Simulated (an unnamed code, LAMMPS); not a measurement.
**Molecular dynamics of liquid mixture of pyrrole and H2O at 300 K (194 atoms)**

Wanted: a short trajectory of liquid mixture of pyrrole and H2O at 300 K (194 atoms) with its pair distributions.

Main program and level: unnamed code; Kohn-Sham DFT, PBE+D4, PAW (set soft_2), plane waves.

### 1. Set-up

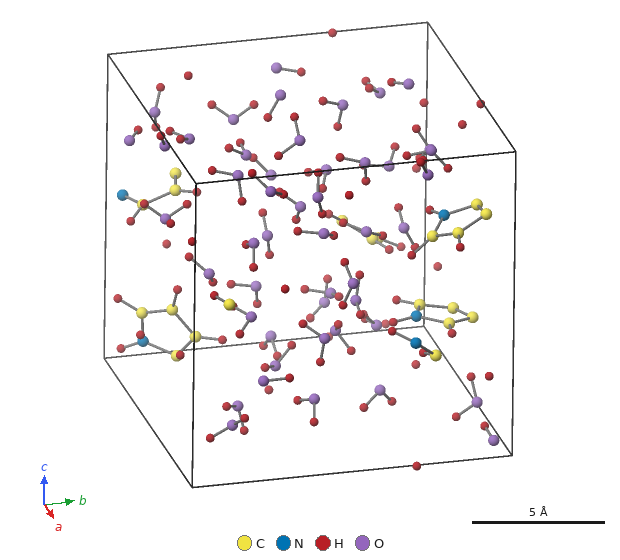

Start, viewed slightly off an axis; carbon yellow, nitrogen blue, hydrogen red, oxygen purple. Bonds to atoms that aren't drawn are left out. Some periodic images of atoms are drawn too.

The cell holds 194 atoms: 20 C, 5 N, 121 H and 48 O. Cell: a = 12.622 Å, b = 12.622 Å, c = 12.622 Å, α = 90.0°, β = 90.0°, γ = 90.0°. 5 pyrrole, 48 H2O placed at random, at 0.991 g/cm³; overlaps pushed apart, then 10 ps at 450 K with MMFF94 bonds, angles, torsions, charges and radii (Halgren, J. Comput. Chem. 17, 490 (1996)) in harmonic and 12-6 forms; SPC/E water (Berendsen, Grigera and Straatsma, J. Phys. Chem. 91, 6269 (1987)). Snapshot after 20 ps at 300 K and fixed volume.

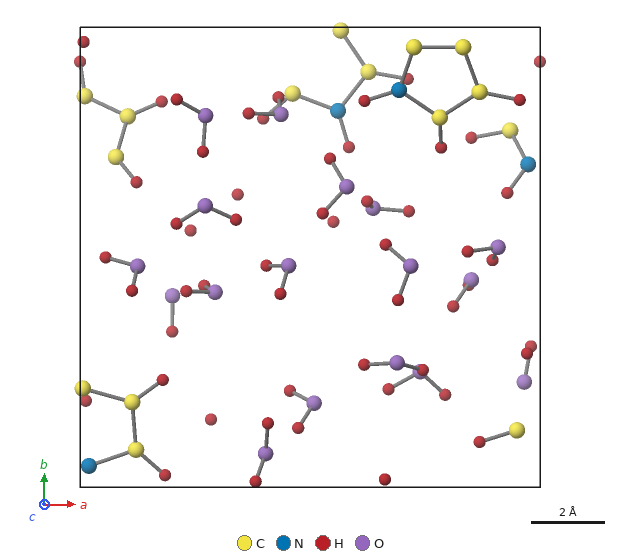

A slice 6 Å thick through the middle of the cell. Bonds to atoms that aren't drawn are left out.

What the set-up can't give: The network of contacts between molecules at the start is that of the classical potential that made the cell. The density was typed from a rule of thumb and may lie off the real one at this temperature. Only the Γ point is sampled, in a cell whose shortest periodic width is 13 Å.

### 2. The classical run that made the cell

A classical potential supplies the starting structure, since it reaches far longer times than DFT.

This step: classical MD, MMFF94 bonds, angles, torsions, charges and radii (Halgren, J. Comput. Chem. 17, 490 (1996)) in harmonic and 12-6 forms; SPC/E water (Berendsen, Grigera and Straatsma, J. Phys. Chem. 91, 6269 (1987)) (LAMMPS 22 Jul 2025 - Update 4).

File in.lmp:

```
# liquid mixture of pyrrole and H2O
units real
atom_style full
boundary p p p
bond_style harmonic
angle_style harmonic
dihedral_style opls
improper_style harmonic
special_bonds lj 0 0 0.5 coul 0 0 0.75
read_data data.lmp
neigh_modify delay 0 every 1 check yes one 4000
comm_modify cutoff 12.0
timestep 0.5
thermo_style custom step time temp pe press density
thermo_modify norm yes
# push overlapping molecules apart
pair_style soft 2.6
pair_coeff * * 0.0
variable a equal ramp(1,60)
fix ad all adapt 1 pair soft a * * v_a
velocity all create 450 835207 mom yes dist gaussian
fix lim all nve/limit 0.03
fix lan all langevin 450 450 50 835208 zero yes
thermo 1000
run 3000 post no
unfix ad
pair_style lj/cut/coul/long 9.0
pair_modify mix arithmetic tail yes
pair_coeff 1 1 0.0678 3.5860   # C
pair_coeff 2 2 0.0721 3.4070   # N
pair_coeff 3 3 0.0216 2.5400   # H
pair_coeff 4 4 0.0100 1.2000   # H
pair_coeff 5 5 0.1553 3.1660   # O
pair_coeff 6 6 0.0000 1.0000   # H
# [... 19 lines left out ...]
compute msd all msd com yes
thermo 5000
fix md all nvt temp 300 300 100
run 20000 post no
print "== T300: mean square displacement over the hold $(c_msd[4]:%.2f) A^2"
unfix md
uncompute msd
write_dump all custom T300.dump id type xs ys zs modify sort id
```

On the command line:

```bash
$ lmp -in in.lmp -log none -nocite
```

Numbers of over 12 decimals in the logs are rounded to 6 here.

What it wrote:

```text
LAMMPS (22 Jul 2025 - Update 4)
Reading data file ...
  orthogonal box = (0 0 0) to (12.62234 12.62234 12.62234)
  194 atoms
  orthogonal box = (0 0 0) to (12.62234 12.62234 12.62234)
  146 bonds
  123 angles
  100 dihedrals
  20 impropers
   Step          Time           Temp          PotEng         Press         Density
         0   0              450            0.18620302     7973.8256      0.99100082
      1000   500            396.43575      1.0539661      35046.646      0.99100082
      2000   1000           446.34575      0.87928865     27671.458      0.99100082
      3000   1500           428.68208      0.82033117     39027.179      0.99100082
[... 30 lines left out ...]
   Step          Time           Temp          PotEng         Press         Density
[... 4 lines left out ...]
   Step          Time           Temp          PotEng         Press         Density
[... 2 lines left out ...]
     25000   24000          314.32885     -2.6379987     -1565.8375      0.99100082
     30000   29000          284.50409     -2.5458445     -1720.713       0.99100082
     35000   34000          305.78974     -2.7609528     -3218.1727      0.99100082
     37000   36000          327.91346     -2.6127215      3564.4335      0.99100082
== T300: mean square displacement over the hold 16.92 A^2
```

The input also reads data.lmp (atoms, bonds and types; not printed here).

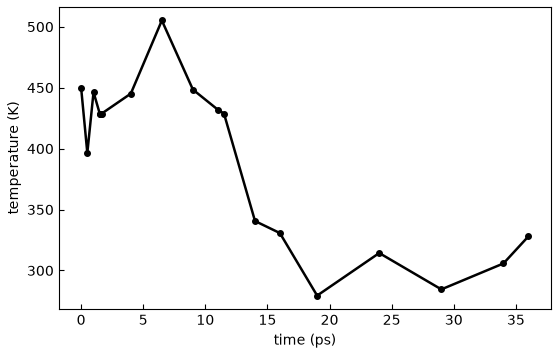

Temperature against time.

### 3. Single point at the start

A single point comes first, to see the forces before anything moves.

File input.yaml:

```yaml
crystal:
  lattice:
    - [12.62234, 0.0, 0.0]
    - [0.0, 12.62234, 0.0]
    - [0.0, 0.0, 12.62234]
  atoms:
    - { symbol: C, position: [0.2473, 0.14213, 0.24994] }
    - { symbol: C, position: [0.26365, 0.21132, 0.16099] }
    - { symbol: C, position: [0.20485, 0.1699, 0.0777] }
    - { symbol: "N", position: [0.15482, 0.07784, 0.1138] }
    - { symbol: C, position: [0.17568, 0.0677, 0.21666] }
    - { symbol: H, position: [0.28422, 0.1475, 0.33135] }
    - { symbol: H, position: [0.30381, 0.28453, 0.15982] }
    - { symbol: H, position: [0.2026, 0.19553, 0.99554] }
    - { symbol: H, position: [0.11194, 0.02142, 0.07746] }
    - { symbol: H, position: [0.14901, 0.99903, 0.26017] }
    - { symbol: C, position: [0.10335, 0.80648, 0.35168] }
    - { symbol: C, position: [0.00985, 0.85054, 0.31002] }
    - { symbol: C, position: [0.93468, 0.77572, 0.32535] }
    - { symbol: "N", position: [0.97383, 0.70212, 0.39068] }
    - { symbol: C, position: [0.07763, 0.71817, 0.40992] }
    - { symbol: H, position: [0.17695, 0.83865, 0.34473] }
    - { symbol: H, position: [0.99938, 0.92545, 0.26909] }
    - { symbol: H, position: [0.85031, 0.76002, 0.30014] }
    - { symbol: H, position: [0.92838, 0.64007, 0.41688] }
    - { symbol: H, position: [0.12225, 0.66338, 0.45667] }
    - { symbol: C, position: [0.4622, 0.96075, 0.26115] }
    - { symbol: C, position: [0.56641, 0.99305, 0.27132] }
    - { symbol: C, position: [0.62658, 0.90319, 0.2865] }
    - { symbol: "N", position: [0.56031, 0.81858, 0.29101] }
    - { symbol: C, position: [0.46163, 0.85611, 0.28278] }
    - { symbol: H, position: [0.38969, 0.00352, 0.24247] }
    - { symbol: H, position: [0.58794, 0.07327, 0.25285] }
    - { symbol: H, position: [0.71187, 0.88813, 0.29135] }
    - { symbol: H, position: [0.58391, 0.7396, 0.28937] }
    - { symbol: H, position: [0.39762, 0.80168, 0.27675] }
    - { symbol: C, position: [0.11276, 0.18514, 0.58123] }
    - { symbol: C, position: [0.00543, 0.21497, 0.58788] }
    [... 156 atom lines left out ...]
    - { symbol: O, position: [0.27145, 0.61211, 0.67123] }
    - { symbol: H, position: [0.33846, 0.58191, 0.64166] }
    - { symbol: H, position: [0.20937, 0.57328, 0.64099] }
    - { symbol: O, position: [0.40285, 0.07324, 0.62245] }
    - { symbol: H, position: [0.40786, 0.13923, 0.666] }
    - { symbol: H, position: [0.38121, 0.01266, 0.6687] }
kpoints:
  mp_grid: { grid: [1, 1, 1] }
hamiltonian:
  xc: pbe
  dispersion: d4
scf:
  occupations: { method: gaussian, width: 0.025 }
output:
  forces: true
  stress: true
```

On the command line:

```bash
$ dft run input.yaml --threads 4 --pin off --max-ram 8192MiB --backend cpu --events-out ev --progress --plain --runs-dir out
```

What it wrote:

```text
Engine: dft, aarch64-unknown-linux-gnu
Pseudopotentials: kind: paw
Pseudopotential: C, paw, valence charge 4, recommended cutoff 420 eV (normal), C.paw
Pseudopotential: N, paw, valence charge 5, recommended cutoff 420 eV (normal), N.paw
Pseudopotential: H, paw, valence charge 1, recommended cutoff 420 eV (normal), H.paw
Pseudopotential: O, paw, valence charge 6, recommended cutoff 420 eV (normal), O.paw
Functional definition: PBE
  parameter kappa = 0.804
  parameter beta = 0.066725
  exchange = pbe_x(kappa = kappa, mu = beta*pi^2/3)
  correlation = pbe_c(beta = beta)
Crystal: 194 atoms, lattice volume = 2011.035 Å³
Basis set: ecut = 420 eV, 39127 PW (Γ), exchange–correlation on 180×180×180 points (8 copies of the dense FFT grid, shifted against one another)
Bands: 451, of which v1, the nominal top of the filled ones, is band 257 counted from 1 (256 counted from 0)
Symmetry: 1 space group operations
Space group: P1 (ITA 1), of the structure as read, at distance tolerance 1.3e-4 Å
k-points: 1
Non-local potential: C, projectors of the file, l = 0: 2, l = 1: 2, l = 2: 1
Non-local potential: N, projectors of the file, l = 0: 2, l = 1: 2, l = 2: 1
Non-local potential: H, projectors of the file, l = 0: 2, l = 1: 1
Non-local potential: O, projectors of the file, l = 0: 2, l = 1: 2, l = 2: 1
PAW form: soft (Blöchl's): semilocal exchange-correlation on the pseudo side does not see the compensation charge
PAW one-centre angular grid: C, 110 points (default); XC on 64 Gauss nodes
PAW one-centre angular grid: N, 110 points (default); XC on 64 Gauss nodes
PAW one-centre angular grid: H, 110 points (default); XC on 64 Gauss nodes
PAW one-centre angular grid: O, 110 points (default); XC on 64 Gauss nodes
Initial density: superposition of atomic densities (neutral atoms: chi_scale 0, normalization atom), corrected by the library's trained network
Initial wavefunctions: pseudopotential atomic-orbital guess
Functional: x = pbe(κ = 0.804, μ = 0.219515), c = pbe(β = 0.066725)
SCF iter   1: F=—  HF=-36120.118277 eV  |F-HF|=—  |Δ(HF+E_count)|=         —  Δρ=5.58e-3  dr2=1.25e0  ethr=1.77e-3  ⟨swp⟩=6.0  Hψ=2065  notcnv=0  defer=53
preconditioner: auto → Resta (q_TF=auto, 2.173 Å⁻¹)  ε∞=2.2  [insulator: Δε(μ)=3.645 eV  Ē_g=17.044 eV  σ=0.025 eV  W_gap=1.00  n_scr=364 (ndim 8)  ℏωp=18.8 eV  f_vac=0.256  D(μ)=0.00/eV (n_scr^D=0)  ε∞_Penn≈2.2]
SCF iter   2: F=—  HF=-36119.727768 eV  |F-HF|=—  |Δ(HF+E_count)|=   3.91e-1  Δρ=2.77e-3  dr2=2.47e-1  ethr=2.43e-4  ⟨swp⟩=2.0  Hψ=710  notcnv=0  defer=190
SCF iter   3: F=—  HF=-36119.640526 eV  |F-HF|=—  |Δ(HF+E_count)|=   8.72e-2  Δρ=1.29e-3  dr2=5.83e-2  ethr=4.81e-5  ⟨swp⟩=3.0  Hψ=493  notcnv=0  defer=37
automatic band count: iteration 3 solves 298 bands in place of 451: the levels show a gap, and the empty bands left out lie too high to hold charge; the band table lists the bands solved (type scf.n_extra_bands for more)
SCF iter   4: F=—  HF=-36119.623621 eV  |F-HF|=—  |Δ(HF+E_count)|=   1.69e-2  Δρ=4.89e-4  dr2=6.90e-3  ethr=1.13e-5  ⟨swp⟩=2.0  Hψ=576  notcnv=0  defer=37
SCF iter   5: F=—  HF=-36119.622638 eV  |F-HF|=—  |Δ(HF+E_count)|=   9.82e-4  Δρ=1.76e-4  dr2=6.19e-4  ethr=1.34e-6  ⟨swp⟩=2.0  Hψ=490  notcnv=0  defer=37
SCF iter   6: F=—  HF=-36119.622749 eV  |F-HF|=—  |Δ(HF+E_count)|=   1.10e-4  Δρ=1.06e-4  dr2=2.24e-4  ethr=1.20e-7  ⟨swp⟩=2.0  Hψ=518  notcnv=0  defer=37
SCF iter   7: F=—  HF=-36119.622740 eV  |F-HF|=—  |Δ(HF+E_count)|=   8.27e-6  Δρ=1.91e-5  dr2=6.84e-6  ethr=4.37e-8  ⟨swp⟩=2.0  Hψ=518  notcnv=0  defer=37
SCF iter   8: F=—  HF=-36119.623255 eV  |F-HF|=—  |Δ(HF+E_count)|=   5.15e-4  Δρ=9.29e-6  dr2=1.88e-6  ethr=1.33e-9  ⟨swp⟩=3.0  Hψ=519  notcnv=0  defer=37
SCF iter   9: F=—  HF=-36119.623255 eV  |F-HF|=—  |Δ(HF+E_count)|=   1.15e-7  Δρ=2.45e-6  dr2=1.19e-7  ethr=3.65e-10  ⟨swp⟩=2.0  Hψ=513  notcnv=0  defer=37
SCF iter  10: F=-36119.623255 eV  HF=-36119.623255 eV  |F-HF|=9.32e-9  |Δ(HF+E_count)|=   6.91e-8  Δρ=1.02e-6  dr2=2.15e-8  ethr=1.95e-11  ⟨swp⟩=4.0  Hψ=1010  notcnv=0
SCF 1 converged in 10 iterations: F = -36119.623255 eV  dr2 = 2.15e-8
  greatest PAW one-centre occupation: 0.863 electrons in one spin orbital (limit 2), on the O atom at site 155 (counted from 0), in its partial waves of l = 0
SCF converged after 10 iterations
Free energy (F): -36119.623255 eV
Harris-Foulkes:  -36119.623255 eV  (|F-HF|=9.32e-9)
Internal energy: -36119.623255 eV  (E = F + TS)
E sigma→0 (E₀):  -36119.623255 eV
Fermi energy:    0.836240 eV
--- Per-component energies (eV) ---
  E_band       = -4699.488866
  E_kinetic    = 12522.250347
  E_local      = -40137.440002  (includes V_loc(G=0)·N_el)
  E_nonlocal   = 3292.200884
  E_hartree    = 14550.716242
  E_xc         = -5833.996139
  E_vxc        = -7416.297709  (∫ρ·V_xc dr)
  E_paw        = -10306.407282  (= ΣΔE_a)
  E_vpaw       = -2061.604420  (= ΣTr[D̂ρ^β])
  E_aug_tail   = -0.024551  (compensation charges beyond the density's cutoff)
  E_ewald      = -10200.066377
  E_disp       = -6.856377  (pairwise vdW)
  E_smearing   = -0.000000  (= −TS)
  E_closure    = -0.000000  (closes the sum)
  Σ components = -36119.623255   (vs F -36119.623255, Δ=0.00e0)
--- Forces (eV/Å), atoms counted from 1 ---
  atom   1  C      0.58166246     1.30543045     0.99998345
  atom   2  C     -0.96619207    -1.29316298     0.04593558
  atom   3  C      0.05564838    -0.54803871    -0.06604676
  atom   4  N      0.49211857     1.57525604    -0.57478573
  atom   5  C      0.53685890    -1.44744395     1.69596549
  atom   6  H     -0.68027047    -0.02672470    -1.15937018
  atom   7  H      0.86970979     0.78498635    -0.14249182
  atom   8  H     -0.17150810    -0.11132154     0.13333885
  atom   9  H     -0.60980867     0.01583274    -0.77970231
  atom  10  H     -0.11238176    -0.10566878    -0.01705203
  atom  11  C     -1.08120166     0.17032363     1.23386623
  atom  12  C      0.39911495     0.78830249    -1.26924900
  atom  13  C     -3.73836054    -0.24127901    -0.07374210
  atom  14  N     -1.01692063    -2.36283656     0.82441661
[...]
atom 193  H     -0.45622757    -1.48484553    -0.01635858
  atom 194  H      0.23030664     1.33464915    -0.34681248
  max |Σ_I F_I| component: 5.10e-5 eV/Å
--- Stress (GPa, compression-positive) ---
       -0.840283       0.856763      -0.230327
        0.856763      -0.548224       0.526496
       -0.230327       0.526496      -1.935994
  P = ⅓ Tr σ = -1.1082 GPa (-11.082 kbar)
```

Wall time 20 s (4 threads of Arm Neoverse V2, shared host); peak memory 2.7 GiB.

In the SCF lines HF is the Harris–Foulkes energy and dr2 the Hartree energy of the density residual, in eV; the loop may stop once dr2 is under the threshold and the program's other checks hold. Hψ counts applications of the Hamiltonian.

The run gave:

```
free energy            : -36119.6233 eV
free energy per atom   : -186.1836 eV/atom
SCF cycles             : 10
pressure               : -1.108 GPa
r.m.s. force component : 0.6525 eV/Å
longest force          : 3.747 eV/Å
Fermi energy           : 0.8362 eV
```

The r.m.s. force component of 0.65 eV/Å and the pressure of -1.1 GPa set the starting point.

Length of the force by element:

| element | coordination | atoms | mean length of the force (eV/Å) | spread | least | most |
| --- | --- | --- | --- | --- | --- | --- |
| C | all | 20 | 1.70 | 0.859 | 0.450 | 3.75 |
| H | all | 121 | 0.965 | 0.373 | 0.155 | 2.82 |
| N | all | 5 | 1.97 | 0.509 | 1.36 | 2.70 |
| O | all | 48 | 0.662 | 0.285 | 0.165 | 1.47 |

(Continued in part 2 of 2.)

[Logs are printed without paths, hosts, clocks, repeated set-up lines and the standing remarks that a program may print on its own settings, such as how far it seeks lower states.]

[Hosts, paths, dates, database ids (printed as entryN), source tags and the programs' standing remarks are cut or masked in the printed files.]

[The MMFF94 radii named for the starting cell were scaled by 0.96; in molecules described by MMFF94, hydrogen bound to N, O or S took a small fixed 12-6 site in their place.]
